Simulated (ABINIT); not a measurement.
# LiGeN (P6_3mc): a self-consistent loop beyond G0W0, cycle by cycle, part 2 of 2

How far does self-consistency move the gap of LiGeN (P6_3mc)?

ABINIT 10.8.3; PBE and many-body steps on it, plane waves. Known limits of the many-body steps: not at the basis limit; no spin-orbit coupling; coarse k mesh.

So far. Step 5 (evGW0, cycle 1): Against G0W0 in ABINIT (3×3×1 mesh, 79 bands, screening to 106.1 eV, Godby-Needs plasmon pole), the gap moves by +0.135 eV. This first cycle still uses the starting levels; it takes the full correction, at all points of the mesh, and its linearised value is 3.187 eV. Step 6 (evGW0, cycle 2): Against the cycle before, the gap moves by −0.069 eV.

### Step 7. evGW0, cycle 3

Level of this step: evGW0 on PBE, plane waves, norm-conserving pseudopotentials (ABINIT).

File run.abi:

```
acell 3*1.0 Angstrom
rprim 
  3.012408535488 -0.000000000022 0.000000000000
  -1.506204267725 2.608822318321 0.000000000000
  0.000000000000 0.000000000000 9.419459000000
ntypat 3
znucl 3 32 7
natom 6
typat 1 1 2 2 3 3
xred 
  0.666666666667 0.333333333333 0.743392000000
  0.333333333333 0.666666666667 0.243392000000
  -0.000000000000 -0.000000000000 0.498023000000
  -0.000000000000 -0.000000000000 0.998023000000
  0.333333333333 0.666666666667 0.603223000000
  0.666666666667 0.333333333333 0.103223000000
pp_dirpath "pseudos"
pseudos "Li.upf, Ge.upf, N.upf"
ecut 56
ngkpt 3 3 1
nshiftk 1
shiftk 0 0 0
kptopt 1
chksymbreak 0
istwfk *1
occopt 1
irdwfk 1
optdriver 4
nband 79
gwcalctyp 10
ecutsigx 56
symsigma 1
nkptgw 3
kptgw 
  0.0000000000 0.0000000000 0.0000000000
  0.3333333333 0.0000000000 0.0000000000
  0.3333333333 0.3333333333 0.0000000000
bdgw 
  23 34
  23 34
  23 34
ecuteps 3.9
irdscr 1
ppmodel 1
irdqps 1
indata_prefix "in"
outdata_prefix "out"
tmpdata_prefix "tmp"
```

On the command line:

```bash
$ OMP_NUM_THREADS=1 mpirun -n 4 abinit run.abi > log
```

Numbers of over 12 decimals in the logs are rounded to 6 here.

Output:

```text
.Version 10.8.3 of ABINIT. v10.8.2 released Aug 2026.

 Symmetries : space group P6_3 m c (#186); Bravais hP (primitive hexag.)
[... echo of the input left out ...]
== DATASET  1 ==================================================================
-   mpi_nproc: 4, omp_nthreads: 1 (-1 if OMP is not activated)

--- !DatasetInfo
iteration_state: {dtset: 1, }
dimensions: {natom: 6, nkpt: 3, mband: 79, nsppol: 1, nspinor: 1, nspden: 1, mpw: 10115, }
cutoff_energies: {ecut:  56.0, pawecutdg:  -1.0, }
[...]
Convergence of QP corrections
 >>>>> For spin  1 <<<<<
.  kptgw no:  1; Maximum DeltaE = (   0.000   0.000) for band index:  1
.  kptgw no:  2; Maximum DeltaE = (   0.000   0.000) for band index:  1
.  kptgw no:  3; Maximum DeltaE = (  -0.010   0.000) for band index:  1

== END DATASET(S) ==============================================================
================================================================================

 -outvars: echo values of variables after computation  --------
           etotal      0.0000000000E+00
            nband          79
             nkpt           3
          spgroup         186
 [... the other variables as echoed above ...]

 Calculation completed.
```

Wall time 16 s (4 MPI ranks of Arm Neoverse V1, shared host); peak memory 1.2 GiB.

This step gave:

```
quasiparticle gap on the points computed              : 3.259 eV
gap of the density functional on the mesh             : 2.628 eV
k of the valence top                                  : 0.3333, 0, 0
k of the conduction bottom                            : 0.3333, 0.3333, 0
least direct quasiparticle gap on the computed points : 3.433 eV
```

Against the cycle before, the gap moves by +0.006 eV.

### Step 8. Screening, 3×3×1 mesh, 79 bands, screening to 106.1 eV

This step: RPA screening on PBE, plane waves, norm-conserving pseudopotentials.

run.abi, as its differences from that of step 7:

```diff
@@ -27,20 +27,13 @@
 irdwfk 1
-optdriver 4
+optdriver 3
 nband 79
+ecuteps 3.9
+inclvkb 2
+awtr 1
+symchi 1
 gwcalctyp 10
-ecutsigx 56
-symsigma 1
-nkptgw 3
-kptgw 
-  0.0000000000 0.0000000000 0.0000000000
-  0.3333333333 0.0000000000 0.0000000000
-  0.3333333333 0.3333333333 0.0000000000
-bdgw 
-  23 34
-  23 34
-  23 34
-ecuteps 3.9
-irdscr 1
-ppmodel 1
-irdqps 1
+mbpt_sciss 0.735 eV
+nqptdm 1
+qptdm 
+  0 0 0
 indata_prefix "in"
```

Output:

```text
.Version 10.8.3 of ABINIT. v10.8.2 released Aug 2026.

 Symmetries : space group P6_3 m c (#186); Bravais hP (primitive hexag.)
[... echo of the input left out ...]
== DATASET  1 ==================================================================
-   mpi_nproc: 4, omp_nthreads: 1 (-1 if OMP is not activated)

--- !DatasetInfo
iteration_state: {dtset: 1, }
dimensions: {natom: 6, nkpt: 3, mband: 79, nsppol: 1, nspinor: 1, nspden: 1, mpw: 10115, }
cutoff_energies: {ecut:  56.0, pawecutdg:  -1.0, }
electrons: {nelect:   6.00000000E+01, charge:   0.00000000E+00, occopt:   1.00000000E+00, tsmear:   1.00000000E-02, }

 SCREENING: Calculation of the susceptibility and dielectric matrices

 Based on a program developped by R.W. Godby, V. Olevano, G. Onida, and L. Reining.
 Incorporated in ABINIT by V. Olevano, G.-M. Rignanese, and M. Torrent.
.Using double precision arithmetic ; gwpc =  8

[... cell and pseudopotentials left out ...]
--------------------------------------------------------------------------------

 ==== K-mesh for the wavefunctions ====
 Number of points in the irreducible wedge :     3
[... list of points left out ...]
 Together with 12 symmetry operations and time-reversal symmetry
 yields     9 points in the full Brillouin Zone.

 ==== Q-mesh for the screening function ====
 Number of points in the irreducible wedge :     3
[... list of points left out ...]
 Together with 12 symmetry operations and time-reversal symmetry
 yields     9 points in the full Brillouin Zone.

 setmesh: FFT mesh size selected  =    24x   24x   80
          total number of points  =        46080

 vcoul_init : cutoff-mode = AUXILIARY_FUNCTION
 q-points for optical limit:   1
     1)      0.000010    0.000020    0.000030

 Dielectric matrix will be calculated only for some
 selected q points provided by the user through the input variables
 nqptdm and qptdm

- screening: taking advantage of time-reversal symmetry
- Maximum band index for partially occupied states nbvw = 30
- Remaining bands to be divided among processors   nbcw = 49
- Number of bands treated by each node ~12

 rdqps: reading QP wavefunctions of the previous step
        looking for file in_QPS
 file not found, 1st iteration initialized with KS eigenelements

 screening : performing a first self-consistency
 update of the energies in W by a scissor operator
 applying a scissor operator of [eV] :   0.735

 Number of electrons calculated from density =   60.0000; Expected =   60.0000
 average of density, n =  0.120108
 r_s =    1.2573
 omega_plasma =   33.4303 [eV]

 calculating chi0 at frequencies [eV] :
  1    0.000000E+00    0.000000E+00
  2    0.000000E+00    3.343034E+01

--------------------------------------------------------------------------------
  q-point number  1        q = ( 0.000000, 0.000000, 0.000000) [r.l.u.]
--------------------------------------------------------------------------------
[... chi0 elements left out ...]
 For q-point:  0.000010 0.000020 0.000030
  dielectric constant =  10.3467
  dielectric constant without local fields =  11.5069

  Average fulfillment of the sum rule on Im[epsilon] for q-point    1 :     32.05  [%]
[... wings left out ...]
== END DATASET(S) ==============================================================
================================================================================

 -outvars: echo values of variables after computation  --------
           etotal      0.0000000000E+00
            nband          79
             nkpt           3
          spgroup         186
 [... the other variables as echoed above ...]

 Calculation completed.
```

Elapsed: 13 s, on 4 MPI ranks; peak memory 0.96 GiB.

This step gave:

```yaml
eps_infinity_with_local_fields_on_this_mesh_along_the_program_s_q_direction: 10.35
the_same_without_local_fields: 11.51
plasma_frequency: 33.43 eV
plane_waves_in_the_screening_matrix: 201
```

This screening uses the functional's bands under a rigid shift, the mean opening of the cycle before.

### Step 9. Screening, 3×3×1 mesh, 79 bands, screening to 106.1 eV

This step: RPA screening on PBE from quasiparticle energies, plane waves, norm-conserving pseudopotentials.

run.abi, as its differences from that of step 8:

```diff
@@ -33,7 +33,8 @@
 symchi 1
+irdqps 1
 gwcalctyp 10
-mbpt_sciss 0.735 eV
-nqptdm 1
+nqptdm 2
 qptdm 
-  0 0 0
+  0.3333333333 0.0000000000 0.0000000000
+  0.3333333333 0.3333333333 0.0000000000
 indata_prefix "in"
```

File mrgscr.stdin:

```
2
merged
q0_SCR
out_SCR
1
```

On the command line:

```bash
$ OMP_NUM_THREADS=1 mpirun -n 4 abinit run.abi > log; mrgscr < mrgscr.stdin
```

Output:

```text
.Version 10.8.3 of ABINIT. v10.8.2 released Aug 2026.

 Symmetries : space group P6_3 m c (#186); Bravais hP (primitive hexag.)
[... echo of the input left out ...]
== DATASET  1 ==================================================================
-   mpi_nproc: 4, omp_nthreads: 1 (-1 if OMP is not activated)

--- !DatasetInfo
iteration_state: {dtset: 1, }
dimensions: {natom: 6, nkpt: 3, mband: 79, nsppol: 1, nspinor: 1, nspden: 1, mpw: 10115, }
cutoff_energies: {ecut:  56.0, pawecutdg:  -1.0, }
[...]
q-point number  2        q = ( 0.333333, 0.333333, 0.000000) [r.l.u.]
--------------------------------------------------------------------------------
[... chi0 elements left out ...]
  Average fulfillment of the sum rule on Im[epsilon] for q-point    3 :     28.02  [%]

== END DATASET(S) ==============================================================
================================================================================

 -outvars: echo values of variables after computation  --------
           etotal      0.0000000000E+00
            nband          79
             nkpt           3
          spgroup         186
 [... the other variables as echoed above ...]

 Calculation completed.
```

The job ended after 8.3 s (4 MPI ranks; peak memory 0.72 GiB; 33 s of CPU time).

This step gave:

```
plasma frequency                    : 33.43 eV
plane waves in the screening matrix : 201
```

This screening reads the quasiparticle levels of the cycle before.

### Step 10. evGW, cycle 1

This step: evGW on PBE, plane waves, norm-conserving pseudopotentials.

run.abi, as its differences from that of step 9:

```diff
@@ -27,14 +27,20 @@
 irdwfk 1
-optdriver 3
+optdriver 4
 nband 79
-ecuteps 3.9
-inclvkb 2
-awtr 1
-symchi 1
-irdqps 1
 gwcalctyp 10
-nqptdm 2
-qptdm 
+ecutsigx 56
+symsigma 1
+nkptgw 3
+kptgw 
+  0.0000000000 0.0000000000 0.0000000000
   0.3333333333 0.0000000000 0.0000000000
   0.3333333333 0.3333333333 0.0000000000
+bdgw 
+  23 34
+  23 34
+  23 34
+ecuteps 3.9
+irdscr 1
+ppmodel 1
+irdqps 1
 indata_prefix "in"
```

On the command line:

```bash
$ OMP_NUM_THREADS=1 mpirun -n 4 abinit run.abi > log
```

Output:

```text
.Version 10.8.3 of ABINIT. v10.8.2 released Aug 2026.

 Symmetries : space group P6_3 m c (#186); Bravais hP (primitive hexag.)
[... echo of the input left out ...]
== DATASET  1 ==================================================================
-   mpi_nproc: 4, omp_nthreads: 1 (-1 if OMP is not activated)

--- !DatasetInfo
iteration_state: {dtset: 1, }
dimensions: {natom: 6, nkpt: 3, mband: 79, nsppol: 1, nspinor: 1, nspden: 1, mpw: 10115, }
cutoff_energies: {ecut:  56.0, pawecutdg:  -1.0, }
[...]
Convergence of QP corrections
 >>>>> For spin  1 <<<<<
.  kptgw no:  1; Maximum DeltaE = (   0.000   0.000) for band index:  1
.  kptgw no:  2; Maximum DeltaE = (   0.000   0.000) for band index:  4
.  kptgw no:  3; Maximum DeltaE = (  -0.061   0.000) for band index:  3

== END DATASET(S) ==============================================================
================================================================================

 -outvars: echo values of variables after computation  --------
           etotal      0.0000000000E+00
            nband          79
             nkpt           3
          spgroup         186
 [... the other variables as echoed above ...]

 Calculation completed.
```

Run time: 16 s. Hardware: 4 MPI ranks; peak memory 1.2 GiB; 65 s of CPU time.

Numbers from this step:

```yaml
quasiparticle_gap_on_the_points_computed: 3.373 eV
gap_of_the_density_functional_on_the_mesh: 2.628 eV
k_of_the_valence_top: 0.3333, 0, 0
k_of_the_conduction_bottom: 0.3333, 0.3333, 0
least_direct_quasiparticle_gap_on_the_computed_points: 3.537 eV
```

Against G0W0 in ABINIT (3×3×1 mesh, 79 bands, screening to 106.1 eV, Godby-Needs plasmon pole), the gap moves by +0.186 eV.

### Step 11. Screening, 3×3×1 mesh, 79 bands, screening to 106.1 eV

This step: RPA screening on PBE, plane waves, norm-conserving pseudopotentials.

run.abi, as its differences from that of step 10:

```diff
@@ -27,20 +27,13 @@
 irdwfk 1
-optdriver 4
+optdriver 3
 nband 79
+ecuteps 3.9
+inclvkb 2
+awtr 1
+symchi 1
 gwcalctyp 10
-ecutsigx 56
-symsigma 1
-nkptgw 3
-kptgw 
-  0.0000000000 0.0000000000 0.0000000000
-  0.3333333333 0.0000000000 0.0000000000
-  0.3333333333 0.3333333333 0.0000000000
-bdgw 
-  23 34
-  23 34
-  23 34
-ecuteps 3.9
-irdscr 1
-ppmodel 1
-irdqps 1
+mbpt_sciss 0.847 eV
+nqptdm 1
+qptdm 
+  0 0 0
 indata_prefix "in"
```

Output:

```text
.Version 10.8.3 of ABINIT. v10.8.2 released Aug 2026.

 Symmetries : space group P6_3 m c (#186); Bravais hP (primitive hexag.)
[... echo of the input left out ...]
== DATASET  1 ==================================================================
-   mpi_nproc: 4, omp_nthreads: 1 (-1 if OMP is not activated)

--- !DatasetInfo
iteration_state: {dtset: 1, }
dimensions: {natom: 6, nkpt: 3, mband: 79, nsppol: 1, nspinor: 1, nspden: 1, mpw: 10115, }
cutoff_energies: {ecut:  56.0, pawecutdg:  -1.0, }
[...]
[... chi0 elements left out ...]
 For q-point:  0.000010 0.000020 0.000030
  dielectric constant =  10.1553
  dielectric constant without local fields =  11.2724

  Average fulfillment of the sum rule on Im[epsilon] for q-point    1 :     32.27  [%]
[... wings left out ...]
== END DATASET(S) ==============================================================
================================================================================

 -outvars: echo values of variables after computation  --------
           etotal      0.0000000000E+00
            nband          79
             nkpt           3
          spgroup         186
 [... the other variables as echoed above ...]

 Calculation completed.
```

It took 13 s on 4 MPI ranks; peak memory 1 GiB; 51 s of CPU time.

Numbers from this step:

```
ε∞ with local fields, on this mesh, along the program's q direction : 10.16
the same without local fields                                       : 11.27
plasma frequency                                                    : 33.43 eV
plane waves in the screening matrix                                 : 201
```

This screening uses the functional's bands under a rigid shift, the mean opening of the cycle before.

### Step 12. Screening, 3×3×1 mesh, 79 bands, screening to 106.1 eV

This step: RPA screening on PBE from quasiparticle energies, plane waves, norm-conserving pseudopotentials.

run.abi, as its differences from that of step 11:

```diff
@@ -33,7 +33,8 @@
 symchi 1
+irdqps 1
 gwcalctyp 10
-mbpt_sciss 0.847 eV
-nqptdm 1
+nqptdm 2
 qptdm 
-  0 0 0
+  0.3333333333 0.0000000000 0.0000000000
+  0.3333333333 0.3333333333 0.0000000000
 indata_prefix "in"
```

mrgscr.stdin is that of step 9.

On the command line:

```bash
$ OMP_NUM_THREADS=1 mpirun -n 4 abinit run.abi > log; mrgscr < mrgscr.stdin
```

Output:

```text
.Version 10.8.3 of ABINIT. v10.8.2 released Aug 2026.

 Symmetries : space group P6_3 m c (#186); Bravais hP (primitive hexag.)
[... echo of the input left out ...]
== DATASET  1 ==================================================================
-   mpi_nproc: 4, omp_nthreads: 1 (-1 if OMP is not activated)

--- !DatasetInfo
iteration_state: {dtset: 1, }
dimensions: {natom: 6, nkpt: 3, mband: 79, nsppol: 1, nspinor: 1, nspden: 1, mpw: 10115, }
cutoff_energies: {ecut:  56.0, pawecutdg:  -1.0, }
[...]
q-point number  2        q = ( 0.333333, 0.333333, 0.000000) [r.l.u.]
--------------------------------------------------------------------------------
[... chi0 elements left out ...]
  Average fulfillment of the sum rule on Im[epsilon] for q-point    3 :     28.12  [%]

== END DATASET(S) ==============================================================
================================================================================

 -outvars: echo values of variables after computation  --------
           etotal      0.0000000000E+00
            nband          79
             nkpt           3
          spgroup         186
 [... the other variables as echoed above ...]

 Calculation completed.
```

Wall time 8.3 s (4 MPI ranks); peak memory 0.72 GiB; 33 s of CPU time.

This step gave:

```yaml
plasma_frequency: 33.43 eV
plane_waves_in_the_screening_matrix: 201
```

This screening reads the quasiparticle levels of the cycle before.

### Step 13. evGW, cycle 2

This step: evGW on PBE, plane waves, norm-conserving pseudopotentials.

run.abi, as its differences from that of step 12:

```diff
@@ -27,14 +27,20 @@
 irdwfk 1
-optdriver 3
+optdriver 4
 nband 79
-ecuteps 3.9
-inclvkb 2
-awtr 1
-symchi 1
-irdqps 1
 gwcalctyp 10
-nqptdm 2
-qptdm 
+ecutsigx 56
+symsigma 1
+nkptgw 3
+kptgw 
+  0.0000000000 0.0000000000 0.0000000000
   0.3333333333 0.0000000000 0.0000000000
   0.3333333333 0.3333333333 0.0000000000
+bdgw 
+  23 34
+  23 34
+  23 34
+ecuteps 3.9
+irdscr 1
+ppmodel 1
+irdqps 1
 indata_prefix "in"
```

On the command line:

```bash
$ OMP_NUM_THREADS=1 mpirun -n 4 abinit run.abi > log
```

Output:

```text
.Version 10.8.3 of ABINIT. v10.8.2 released Aug 2026.

 Symmetries : space group P6_3 m c (#186); Bravais hP (primitive hexag.)
[... echo of the input left out ...]
== DATASET  1 ==================================================================
-   mpi_nproc: 4, omp_nthreads: 1 (-1 if OMP is not activated)

--- !DatasetInfo
iteration_state: {dtset: 1, }
dimensions: {natom: 6, nkpt: 3, mband: 79, nsppol: 1, nspinor: 1, nspden: 1, mpw: 10115, }
cutoff_energies: {ecut:  56.0, pawecutdg:  -1.0, }
[...]
Convergence of QP corrections
 >>>>> For spin  1 <<<<<
.  kptgw no:  1; Maximum DeltaE = (   0.000   0.000) for band index:  2
.  kptgw no:  2; Maximum DeltaE = (   0.000   0.000) for band index:  1
.  kptgw no:  3; Maximum DeltaE = (  -0.007   0.000) for band index:  3

== END DATASET(S) ==============================================================
================================================================================

 -outvars: echo values of variables after computation  --------
           etotal      0.0000000000E+00
            nband          79
             nkpt           3
          spgroup         186
 [... the other variables as echoed above ...]

 Calculation completed.
```

Elapsed: 16 s, on 4 MPI ranks; peak memory 1.2 GiB.

This step gave:

* quasiparticle gap on the points computed: 3.380 eV
* gap of the density functional on the mesh: 2.628 eV
* k of the valence top: 0.3333, 0, 0
* k of the conduction bottom: 0.3333, 0.3333, 0
* least direct quasiparticle gap on the computed points: 3.543 eV

Against the cycle before, the gap moves by +0.007 eV.

### Step 14. The runs together

Times are wall times on 4 MPI ranks of Arm Neoverse V1, shared host, good to a factor of about two. A run's time includes the screening step that it read.

```csv
run,mesh,bands,screening cutoff (eV),DFT gap (eV),gap on the mesh (eV),direct (eV),ε∞ used,time
G0W0,3×3×1,79,106.1,2.628,3.187,3.346,11.87,25 s
"evGW0, cycle 1",3×3×1,79,106.1,2.628,3.322,3.524,11.87,32 s
"evGW0, cycle 2",3×3×1,79,106.1,2.628,3.253,3.421,11.87,32 s
"evGW0, cycle 3",3×3×1,79,106.1,2.628,3.259,3.433,11.87,32 s
"evGW, cycle 1",3×3×1,79,106.1,2.628,3.373,3.537,10.35,37 s
"evGW, cycle 2",3×3×1,79,106.1,2.628,3.380,3.543,10.16,37 s
```

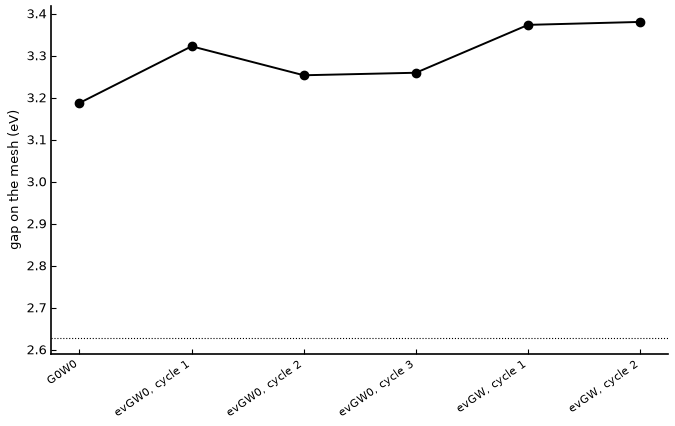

The gap through the cycles; the dotted line is the starting gap.

### Step 15. Outcome

```json
{
  "G0W0": "3.187 eV",
  "evGW0, cycle 1": "3.322 eV",
  "evGW0, cycle 2": "3.253 eV",
  "evGW0, cycle 3": "3.259 eV",
  "evGW, cycle 1": "3.373 eV",
  "evGW, cycle 2": "3.380 eV",
  "known limits": "not at the basis limit; no spin-orbit coupling; coarse k mesh"
}
```

**Reading.** Only the bands that the input lists are updated; the others, empty or deep, keep the functional's energies or take a rigid shift. The evGW loop starts from the last levels of evGW0, so its cycles and time come on top of those. evGW0 ends at 3.26 eV, +0.07 eV from G0W0, after 3 cycles that took 49 s beside the first screening; the last moved the gap by 0.006 eV. evGW ends at 3.38 eV, +0.19 eV from G0W0, after 2 cycles that took 75 s beside the first screening; the last moved the gap by 0.007 eV. The first cycle of evGW0 takes the full correction, without the factor Z, so it overshoots the one-shot value. Bands and cutoff are finite, so the gap is not at the basis limit. The miss can reach some tenths of an eV and take either sign; the mesh is an error of its own. A denser mesh or path gives a starting gap of 1.46 eV: the GW mesh misses a band edge, so its gaps are not the fundamental one. The 3×3×1 mesh is coarse for this cell, which bears on the long-range parts of exchange and screening. In the updated screening the q = 0 part is built from Kohn-Sham bands under a rigid shift, the other q from the quasiparticle levels. The many-body steps are scalar-relativistic: spin-orbit coupling is not in them.

[Paths, hosts, dates, memory and timing lines, banners, echoed tables and standing remarks are left out of the program output.]

[Logs are printed without paths, hosts, clocks, repeated set-up lines and the standing remarks that a program may print on its own settings, such as how far it seeks lower states.]

[Runs of the session that timed out or met a known fault of the program may be left out.]

[Hosts, paths, dates, database ids (printed as entryN), source tags and the programs' standing remarks are cut or masked in the printed files.]

[G0W0 gaps are taken among the corrected bands and points alone; a level outside them can change the order at an edge.]

[Where the unnamed code stands beside ABINIT at settings called matched, ABINIT's density can come from a denser mesh and the files from another edition; pairs whose starting gaps differed by over 0.03 eV were left out, so agreement reads better than it is.]
